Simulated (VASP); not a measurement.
# Density of states of WS₂

Tungstenite (WS₂) in the hexagonal space group P6₃/mmc; a = 3.167 Å and c = 12.360 Å. Computed with rev-vdW-DF2 in VASP (14 × 14 × 4 k-points). The cell was relaxed with rev-vdW-DF2. Zero is the top of the valence band.

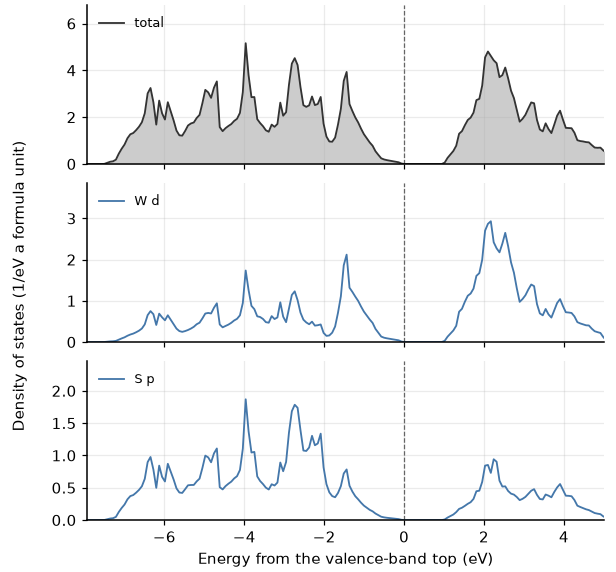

**How wide is the gap?** 1.00 eV on this mesh, 0.96 eV along a band path.

**What is the uppermost eV of filled states made of?** Mostly W d (about 60 %), then S p (20 %).

**What makes up the first eV above the gap?** Mostly W d (about 60 %), then S p (15 %).

Gaps from rev-vdW-DF2 tend to be too small. The curves by orbital and the shares of the total count only what lies inside spheres round the atoms; the rest lies between them. Spin–orbit coupling is left out.

The run (VASP, SCF and DOS, rev-vdW-DF2, WS2, 6 atoms, k-mesh 14×14×4, cutoff 400 eV) took 1.8 min on 4 MPI ranks of AMD EPYC 9R14 (Zen 4), shared host.
